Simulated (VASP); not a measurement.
**Which magnetic order does NiTe2 (Melonite) take?**

Aim: compare collinear orders of NiTe2 (Melonite). The start is a cell from a database of measured crystal structures.

Program: VASP 6.6.1. Level of theory: PBEsol, DFT+U (Ni d 6 eV), spin-polarised, from parallel moments; plane waves and PAW (Ni, Te), in the first sound run; inputs show where later runs differ. Results are calculated unless marked as measured.

The database entry behind the starting cell differs from later determinations by our own check (c about 0.7 % long), so it need not match the best structure at ambient conditions.

**1. Starting point**

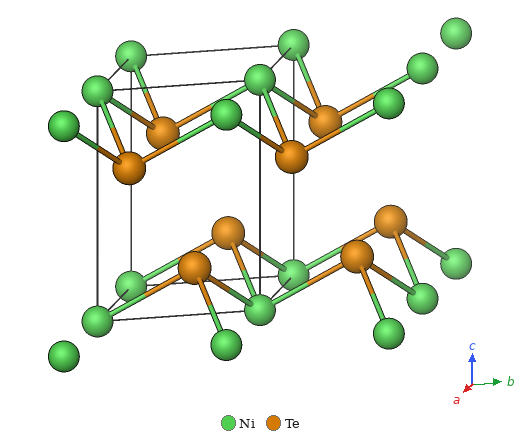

The starting structure, seen slightly off an axis (nickel green, tellurium orange). 2×2×1 cells are drawn. Bonds to atoms that aren't drawn are left out. Some periodic images of atoms are drawn too.

Structure file:

```
Ni Te
1.0
     3.86100    0.00000    0.00000
    -1.93050    3.34372    0.00000
     0.00000    0.00000    5.29700
Ni Te
1 2
Cartesian
  0.0000 0.0000 0.0000
  0.0000 2.2291 1.3242
  1.9305 1.1146 3.9727
```

**2. Magnetic order, 3 atoms, start order ferro**

Each run starts from other signs of the moments at the same geometry and cutoff; gentle mixing helps it keep them. Any wave vector in a name is a fraction of the reciprocal vectors of the first cell as typed.

INCAR

```
SYSTEM = NiTe2
PREC = Accurate
ENCUT = 350
EDIFF = 1E-06
NELM = 150
ISMEAR = -1
SIGMA = 0.1
LREAL = .FALSE.
ALGO = Normal
GGA = PS
NBANDS = 18
ISPIN = 2
MAGMOM = 2 0 0
LDAU = .TRUE.
LDAUTYPE = 2
LDAUL = 2 -1
LDAUU = 6 0
LDAUJ = 0 0
LDAUPRINT = 1
LASPH = .TRUE.
LMAXMIX = 4
LORBIT = 11
LWAVE = .FALSE.
LCHARG = .TRUE.
KPAR = 4
AMIX = 0.2
BMIX = 1E-04
AMIX_MAG = 0.8
BMIX_MAG = 1E-04
```

POSCAR

```
NiTe2
1.0
    3.8610000000      0.0000000000      0.0000000000
   -1.9305000000      3.3437240840      0.0000000000
    0.0000000000      0.0000000000      5.2970000000
Ni Te
1 2
Direct
    0.0000000000      0.0000000000      0.0000000000
    0.3333333333      0.6666666667      0.2500000000
    0.6666666667      0.3333333333      0.7500000000
```

KPOINTS

```
Automatic mesh
0
Gamma
8 8 6
0 0 0
```

PAW data sets: Ni and Te (PBE family, release 64).

The run is started by

```sh
$ mpirun -np 4 vasp_std
```

Output:

```text
[banner, memory and clock lines left out]
running    4 mpi-ranks, on    1 nodes
 distrk:  each k-point on    1 cores,    4 groups
 distr:  one band on    1 cores,    1 groups

 POSCAR found type information on POSCAR NiTe
 POSCAR found :  2 types and       3 ions
|                                                                             |
|               ----> ADVICE to this user running VASP <----                  |
|                                                                             |
|     You enforced a specific xc type in the INCAR file but a different       |
|     [... a line on the potential file left out ...]
|     I HOPE YOU KNOW WHAT YOU ARE DOING!                                     |
|                                                                             |

 LDA part: xc-table for (Slater+PW92), standard interpolation
 POSCAR, INCAR and KPOINTS ok, starting setup
 FFT: planning ... GRIDC
 FFT: planning ... GRID_SOFT
 FFT: planning ... GRID
 WAVECAR not read
 entering main loop
       N       E                     dE             d eps       ncg     rms          rms(c)
DAV:   1     0.970819370131E+02    0.97082E+02   -0.71959E+03  3624   0.830E+02
DAV:   2    -0.380857201858E+01   -0.10089E+03   -0.97274E+02  3942   0.196E+02
DAV:   3    -0.986341539362E+01   -0.60548E+01   -0.59841E+01  4264   0.576E+01
DAV:   4    -0.997681867162E+01   -0.11340E+00   -0.11330E+00  4744   0.776E+00
DAV:   5    -0.997864696720E+01   -0.18283E-02   -0.18282E-02  4358   0.899E-01    0.131E+01
DAV:   6    -0.104560827779E+02   -0.47744E+00   -0.27912E+00  4060   0.279E+01    0.101E+01
DAV:   7    -0.103844453698E+02    0.71637E-01   -0.76184E-01  4478   0.185E+01    0.684E+00
DAV:   8    -0.104357051437E+02   -0.51260E-01   -0.34284E-01  5118   0.873E+00    0.345E+00
DAV:   9    -0.104562463988E+02   -0.20541E-01   -0.23043E-01  4072   0.783E+00    0.205E+00
DAV:  10    -0.104686416488E+02   -0.12395E-01   -0.27269E-02  4998   0.247E+00    0.112E+00
DAV:  11    -0.104735934681E+02   -0.49518E-02   -0.12416E-02  5452   0.120E+00    0.482E-01
DAV:  12    -0.104749155657E+02   -0.13221E-02   -0.62604E-03  5396   0.109E+00    0.274E-01
DAV:  13    -0.104763533301E+02   -0.14378E-02   -0.61396E-03  5504   0.119E+00    0.212E-01
DAV:  14    -0.104772196844E+02   -0.86635E-03   -0.21838E-03  5558   0.571E-01    0.180E-01
DAV:  15    -0.104782405708E+02   -0.10209E-02   -0.27886E-03  5118   0.782E-01    0.157E-01
DAV:  16    -0.104792133528E+02   -0.97278E-03   -0.22065E-02  5112   0.242E+00    0.104E-01
DAV:  17    -0.104796641667E+02   -0.45081E-03   -0.22242E-03  3932   0.350E-01    0.795E-02
DAV:  18    -0.104797150192E+02   -0.50852E-04   -0.86414E-05  4910   0.150E-01    0.240E-02
DAV:  19    -0.104797167371E+02   -0.17179E-05   -0.22836E-05  4212   0.623E-02    0.136E-02
DAV:  20    -0.104797191567E+02   -0.24196E-05   -0.33991E-06  3498   0.325E-02    0.132E-02
DAV:  21    -0.104797169557E+02    0.22010E-05   -0.30882E-05  4624   0.960E-02    0.108E-02
DAV:  22    -0.104797191245E+02   -0.21688E-05   -0.34728E-05  4402   0.880E-02    0.388E-03
DAV:  23    -0.104797190189E+02    0.10555E-06   -0.65579E-06  2484   0.425E-02
   1 F= -.10479719E+02 E0= -.10455701E+02  d E =-.480365E-01  mag=     0.4527
```

Elapsed: 16 s, on 4 MPI ranks of AMD EPYC 9R45, shared host; peak memory 0.69 GiB.

Lines that name or quote the potential files are left out of all logs, and their timing lines are given in words.

Parts of OUTCAR (step 2):

```text
ion  position               nearest neighbor table
   1  0.000  0.000  0.000-   2 2.59   3 2.59   2 2.59   3 2.59   3 2.59   2 2.59
   2  0.333  0.667  0.250-   1 2.59   1 2.59   1 2.59   3 3.46   3 3.46   3 3.46   3 3.46   3 3.46
                             3 3.46
   3  0.667  0.333  0.750-   1 2.59   1 2.59   1 2.59   2 3.46   2 3.46   2 3.46   2 3.46   2 3.46
                             2 3.46

  LATTYP: Found a hexagonal cell.
 ALAT       =     3.8610000000
 C/A-ratio  =     1.3719243719

 Subroutine GETGRP returns: Found 12 space group operations
 (whereof 12 operations were pure point group operations)

The static configuration has the point symmetry D_3d.

 Found     50 irreducible k-points:

   k-points           NKPTS =     50   k-points in BZ     NKDIM =     50   number of bands    NBANDS=     18

   dimension x,y,z NGX =    24 NGY =   24 NGZ =   32
   dimension x,y,z NGXF=    48 NGYF=   48 NGZF=   64

   ENCUT  =  350.0 eV  25.72 Ry    5.07 a.u.   5.89  5.89  8.08*2*pi/ulx,y,z

   NELECT =      22.0000    total number of electrons

 k-points in reciprocal lattice and weights: Automatic mesh
   0.00000000  0.00000000  0.00000000       0.003
   0.12500000  0.00000000  0.00000000       0.016
   0.25000000  0.00000000  0.00000000       0.016
   0.37500000 -0.00000000  0.00000000       0.016
   0.50000000  0.00000000  0.00000000       0.008
   0.12500000  0.12500000  0.00000000       0.016
   0.25000000  0.12500000  0.00000000       0.031
   0.37500000  0.12500000  0.00000000       0.031
   0.25000000  0.25000000  0.00000000       0.016
[...]
0.25000000  0.25000000  0.50000000       0.016
   0.37500000  0.25000000  0.50000000       0.016

atom =   1  type =  1  l = 2

 onsite density matrix

spin component  1

  0.9238 -0.0000 -0.0000  0.0262 -0.0000
 -0.0000  0.9089 -0.0000  0.0000  0.0262
 -0.0000 -0.0000  0.9411 -0.0000 -0.0000
  0.0262  0.0000 -0.0000  0.9089 -0.0000
 -0.0000  0.0262 -0.0000 -0.0000  0.9238

spin component  2

  0.8247 -0.0000 -0.0000  0.1601 -0.0000
 -0.0000  0.7164 -0.0000  0.0000  0.1601
 -0.0000 -0.0000  0.9369 -0.0000 -0.0000
  0.1601  0.0000 -0.0000  0.7164 -0.0000
 -0.0000  0.1601 -0.0000 -0.0000  0.8247

 occupancies and eigenvectors

  o =  0.6015  v =  0.0000  0.0000  0.0000  0.0000  0.0000  0.0000 -0.8125  0.0000  0.0000  0.5830      0.0000  0.0000  0.0000  0.0000  0.0000  0.0000  0.0000  0.0000  0.0000  0.0000
  o =  0.6015  v =  0.0000  0.0000  0.0000  0.0000  0.0000  0.5830  0.0000  0.0000 -0.8125  0.0000      0.0000  0.0000  0.0000  0.0000  0.0000  0.0000  0.0000  0.0000  0.0000  0.0000
  o =  0.8892  v = -0.0000  0.7982 -0.0000  0.0000 -0.6024  0.0000  0.0000  0.0000  0.0000  0.0000      0.0000  0.0000  0.0000  0.0000  0.0000  0.0000  0.0000  0.0000  0.0000  0.0000
  o =  0.8892  v = -0.6024 -0.0000  0.0000  0.7982  0.0000  0.0000  0.0000  0.0000  0.0000  0.0000      0.0000  0.0000  0.0000  0.0000  0.0000  0.0000  0.0000  0.0000  0.0000  0.0000
  o =  0.9369  v =  0.0000  0.0000  0.0000  0.0000  0.0000  0.0000 -0.0000 -1.0000 -0.0000 -0.0000      0.0000  0.0000  0.0000  0.0000  0.0000  0.0000  0.0000  0.0000  0.0000  0.0000
  o =  0.9396  v =  0.0000  0.0000  0.0000  0.0000  0.0000  0.0000 -0.5830  0.0000 -0.0000 -0.8125      0.0000  0.0000  0.0000  0.0000  0.0000  0.0000  0.0000  0.0000  0.0000  0.0000
  o =  0.9396  v =  0.0000  0.0000  0.0000  0.0000  0.0000 -0.8125  0.0000  0.0000 -0.5830  0.0000      0.0000  0.0000  0.0000  0.0000  0.0000  0.0000  0.0000  0.0000  0.0000  0.0000
  o =  0.9411  v = -0.0000 -0.0000 -1.0000 -0.0000 -0.0000  0.0000  0.0000  0.0000  0.0000  0.0000      0.0000  0.0000  0.0000  0.0000  0.0000  0.0000  0.0000  0.0000  0.0000  0.0000
  o =  0.9436  v = -0.0000 -0.6024  0.0000 -0.0000 -0.7982  0.0000  0.0000  0.0000  0.0000  0.0000      0.0000  0.0000  0.0000  0.0000  0.0000  0.0000  0.0000  0.0000  0.0000  0.0000
  o =  0.9436  v =  0.7982 -0.0000  0.0000  0.6024 -0.0000  0.0000  0.0000  0.0000  0.0000  0.0000      0.0000  0.0000  0.0000  0.0000  0.0000  0.0000  0.0000  0.0000  0.0000  0.0000

 average (electrostatic) potential at core
       1 -82.4746       2 -86.8109       3 -86.8109

 E-fermi :   7.7739

 spin component 1
 k-point     1 :       0.0000    0.0000    0.0000
  band No.  band energies     occupation
    ...
      4       3.0070      1.00000
      5       3.0070      1.00000
      6       3.9854      1.00000
      7       3.9854      1.00000
      8       4.6870      1.00000
      9       8.2738      0.00670
     10       8.2738      0.00670
     11       8.2797      0.00632
     12       8.2797      0.00632
     13      10.2248      0.00000
    ...

 k-point     2 :       0.1250    0.0000    0.0000
  band No.  band energies     occupation
    ...
      6       3.9329      1.00000
      7       3.9607      1.00000
      8       4.6593      1.00000
      9       6.5975      0.99999
     10       7.2421      0.99512
     11       8.1080      0.03418
     12       9.0699      0.00000
     13       9.9329      0.00000
     14      12.3593      0.00000
     15      13.4978      0.00000
    ...

 k-point     3 :       0.2500    0.0000    0.0000
  band No.  band energies     occupation
    ...
      7       3.9268      1.00000
      8       4.5108      1.00000
      9       5.0544      1.00000
     10       6.2452      1.00000
     11       6.9024      0.99984
     12       9.0393      0.00000
     13       9.4171      0.00000
     14      11.7623      0.00000
     15      14.4652      0.00000
     16      14.5625      0.00000
    ...

 k-point     4 :       0.3750   -0.0000    0.0000
  band No.  band energies     occupation
    ...
      7       3.9942      1.00000
      8       4.3574      1.00000
      9       4.6416      1.00000
     10       5.4532      1.00000
     11       5.6571      1.00000
     12       7.8403      0.33973
     13       9.4749      0.00000
     14      11.1066      0.00000
     15      13.8221      0.00000
     16      13.9436      0.00000
    ...

 k-point     5 :       0.5000    0.0000    0.0000
  band No.  band energies     occupation
    ...
      8       4.2625      1.00000
      9       4.6090      1.00000
     10       4.8114      1.00000
     11       5.0895      1.00000
     12       7.2210      0.99604
     13       9.4694      0.00000
     14      10.8999      0.00000
     15      13.6224      0.00000
     16      13.7068      0.00000
     17      14.1677      0.00000
    ...

 k-point     6 :       0.1250    0.1250    0.0000
  band No.  band energies     occupation
    ...
      6       3.8574      1.00000
      7       3.8667      1.00000
      8       4.5782      1.00000
      9       5.5776      1.00000
     10       5.7911      1.00000
     11       8.3242      0.00406
     12       8.4780      0.00087
     13       9.4299      0.00000
     14      12.8479      0.00000
     15      13.1323      0.00000
    ...

  Total       -1.7512293     -1.7512293     -1.6831944      0.0000000      0.0000000      0.0000000
  in kB      -41.0292328    -41.0292328    -39.4352553      0.0000000      0.0000000      0.0000000
  external PRESSURE =     -40.4979070 kB  Pullay stress =       0.0000000 kB

  energy-cutoff  :      350.00
  volume of cell :       68.38
      direct lattice vectors                 reciprocal lattice vectors
     3.861000000  0.000000000  0.000000000     0.259000259  0.149533869  0.000000000
    -1.930500000  3.343724084  0.000000000     0.000000000  0.299067739  0.000000000
     0.000000000  0.000000000  5.297000000     0.000000000  0.000000000  0.188786105

 POSITION                                       TOTAL-FORCE (eV/Angst)
 -----------------------------------------------------------------------------------
      0.00000      0.00000      0.00000        -0.000000      0.000000      0.000000
     -0.00000      2.22915      1.32425         0.000000      0.000000     -0.191900
      1.93050      1.11457      3.97275        -0.000000     -0.000000      0.191900
 -----------------------------------------------------------------------------------
    total drift:                               -0.000000      0.000000      0.000000

  FREE ENERGIE OF THE ION-ELECTRON SYSTEM (eV)
  ---------------------------------------------------
  free  energy   TOTEN  =       -10.4797190189 eV

  energy  without entropy=      -10.4316825612  energy(sigma->0) =      -10.45570079

 total charge
# of ion       s       p       d       tot
------------------------------------------
    1        0.417   0.467   8.594   9.478
    2        1.403   1.854   0.054   3.312
    3        1.403   1.854   0.054   3.312
--------------------------------------------------
tot          3.224   4.175   8.703  16.102

 magnetization (x)
# of ion       s       p       d       tot
------------------------------------------
    1        0.002  -0.003   0.588   0.587
    2        0.007  -0.058   0.000  -0.050
    3        0.007  -0.058   0.000  -0.050
--------------------------------------------------
tot          0.016  -0.118   0.589   0.486

[... 6 further parts left out ...]
```

The cell holds one magnetic atom, so no antiferromagnetic order fits into it. The k-mesh is coarse for a metal. A U on the itinerant d states of such a compound is hard to justify; it moves the bands at the Fermi level and favours large moments. The PAW data sets were made with PBE, which is usual practice but a small mismatch for other functionals.

This step gave:

```
electronic cycles                                 : 23
electrons                                         : 22
free energy (TOTEN)                               : -10.48 eV
energy at zero smearing                           : -10.46 eV
Fermi energy                                      : 7.774 eV
moment of the cell, from the last line of the log : 0.45 μB
metallic                                          : yes
```

Spin moment in the PAW sphere by atom:

```tsv
atom	spin moment in the PAW sphere (μB)
Ni1	0.587
Te2	-0.050
Te3	-0.050
```

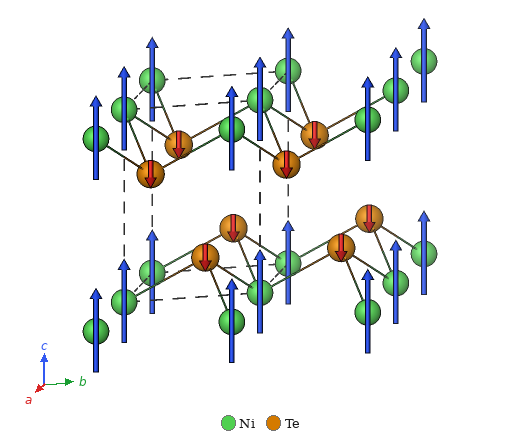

Spin moment in the PAW sphere as arrows, the longest 0.587 μB. Up and down stand for the sign. Arrows give size and sign along the axis of quantisation, drawn up and down the page. Each arrow also spans its atom, so small moments look longer than they are. The two directions have two colours. Bonds to atoms that aren't drawn are left out. 2×2×1 cells are drawn. Some periodic images of atoms are drawn too.

Force by atom:

```tsv
atom	x (eV/Å)	y (eV/Å)	z (eV/Å)	size
Ni1	0.000	0.000	0.000	0.000
Te2	0.000	0.000	-0.192	0.192
Te3	0.000	0.000	0.192	0.192
```

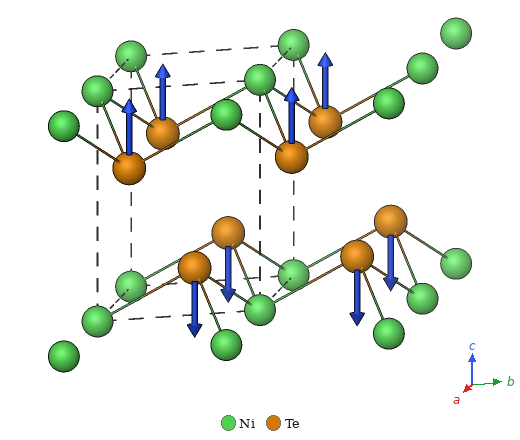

Force as arrows, the longest 0.192 eV/Å. Bonds to atoms that aren't drawn are left out. 2×2×1 cells are drawn. Some periodic images of atoms are drawn too.

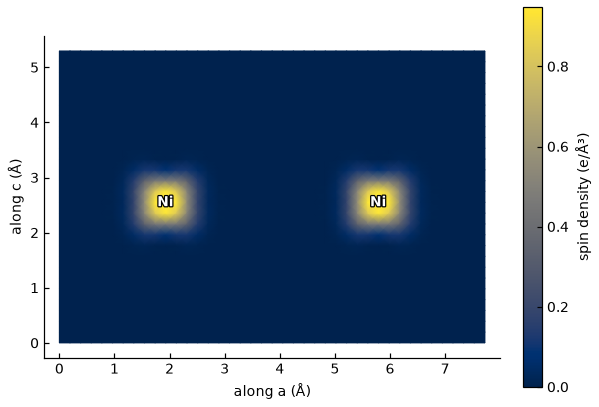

Spin density in the ac plane at fractional y = 0.000, with atoms of Ni within 0.2 Å of it. The map starts off the cell's origin, so that atoms lie inside it.

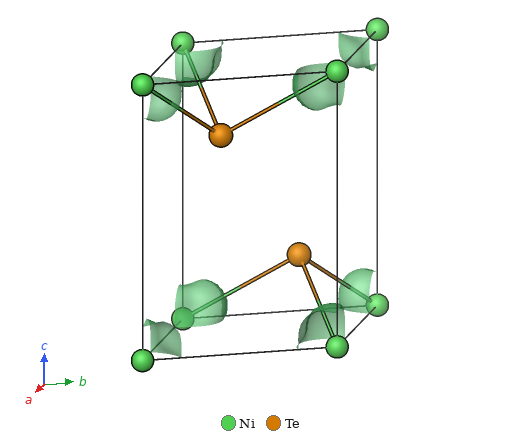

Surface of spin density = 0.035 e/Å³, which holds about 70 % of the integral of its size. Bonds to atoms that aren't drawn are left out.

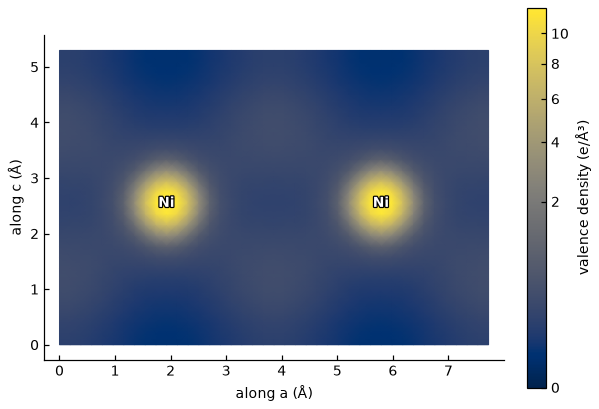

Valence density in the ac plane at fractional y = 0.000, with atoms of Ni within 0.2 Å of it. It is the smooth field of the valence electrons, not physical close to the nuclei. The map starts off the cell's origin, so that atoms lie inside it. The colour scale is stretched toward low values.

The largest moment at the end is 0.59 μB, and the moments of the cell sum to 0.45 μB.

[end of part 1 of 4]

[Lines on the potential files, build, host, timing and source positions are cut from VASP's logs without a mark.]

[Logs are printed without paths, hosts, clocks, repeated set-up lines and the standing remarks that a program may print on its own settings, such as how far it seeks lower states.]

[Hosts, paths, dates, database ids (printed as entryN), source tags and the programs' standing remarks are cut or masked in the printed files.]

[Runs that stopped without an error message from VASP are left out.]

[In band tables of VASP the shares of atoms and orbitals are scaled to a sum of 1 inside the atoms' spheres.]
